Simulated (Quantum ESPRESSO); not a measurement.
# The crystal structure of BaCr₂As₂

BaCr₂As₂ in the tetragonal space group I4/mmm; a = 4.121 Å and c = 13.023 Å. Cell and atoms were relaxed with PBE in Quantum ESPRESSO.

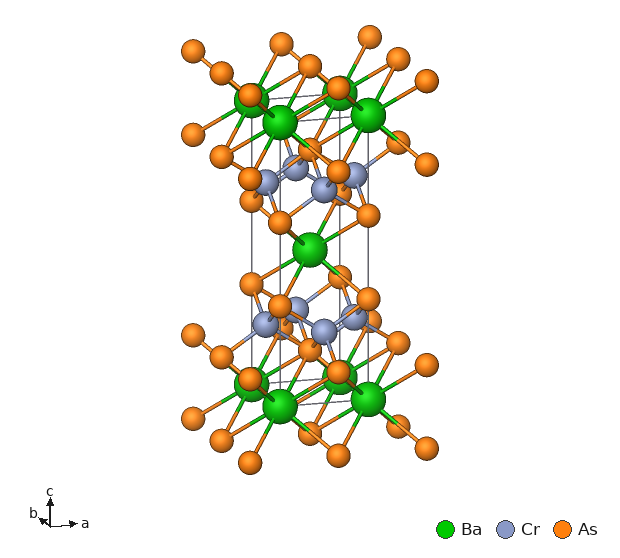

The frame is the conventional cell. Atoms beyond the cell are drawn where they complete the neighbours of those inside.

Around each Ba lie eight As, at the corners of a cube, 3.49 Å away. Around each Cr lie four As, at the corners of a tetrahedron, 2.46 Å away. The BaAs₈ cubes share faces and edges with one another. The CrAs₄ tetrahedra share edges and corners with one another. Each As is bound to four Ba and four Cr. Taken together, the bonds run through the whole crystal in three dimensions.

With 2 formula units in a cell of 221.2 Å³ the density is 5.87 g/cm³.

The run (Quantum ESPRESSO's pw.x, cell relaxation, PBE, spin-polarised, BaCr2As2, 5 atoms, k-mesh 8×8×8, cutoff 612.3 eV) took 29 min on 4 MPI ranks of Arm Neoverse V1, shared host.

[This study's Quantum ESPRESSO runs used version 7.5.]
